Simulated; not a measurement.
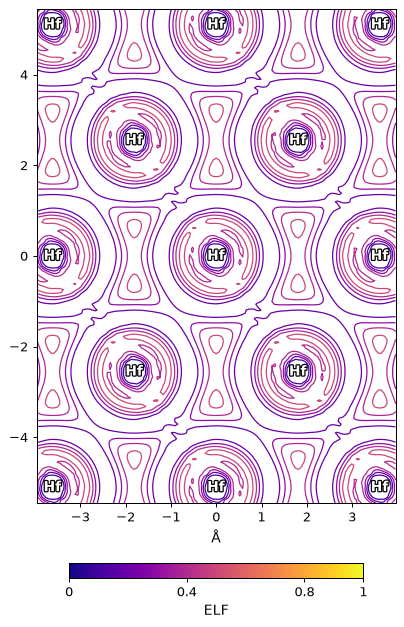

The picture shows: Hf. ELF on the (11̄0) plane of the conventional cell.

Space group Im-3m; computed pressure about −13 GPa in this cell; the program warned that a starting moment wasn't kept; spin-polarised, but the moments vanished.

These are results of an electronic-structure code Kohn-Sham DFT of a periodic cell, BPBE with D3(BJ), PseudoDojo stringent, not measurements.

Core electrons are replaced by pseudopotentials, and the valence fields are smoothed inside the atomic spheres.

What does the map show?

Answer.
- The plane passes through Hf nuclei.
- Hf–Hf (3.13 Å): the ELF is about 0.20 at the midpoint; no shared electron pair shows on this line.
- The features right at Hf lie inside the core regions, where the map follows smoothed inner orbitals and isn't to be read closely.

The BPBE+D3(BJ) single point behind this took 30 s (wall time) on one thread of Arm Neoverse V1, with a peak memory of 0.52 GiB. The host was shared, and the program was a development build.
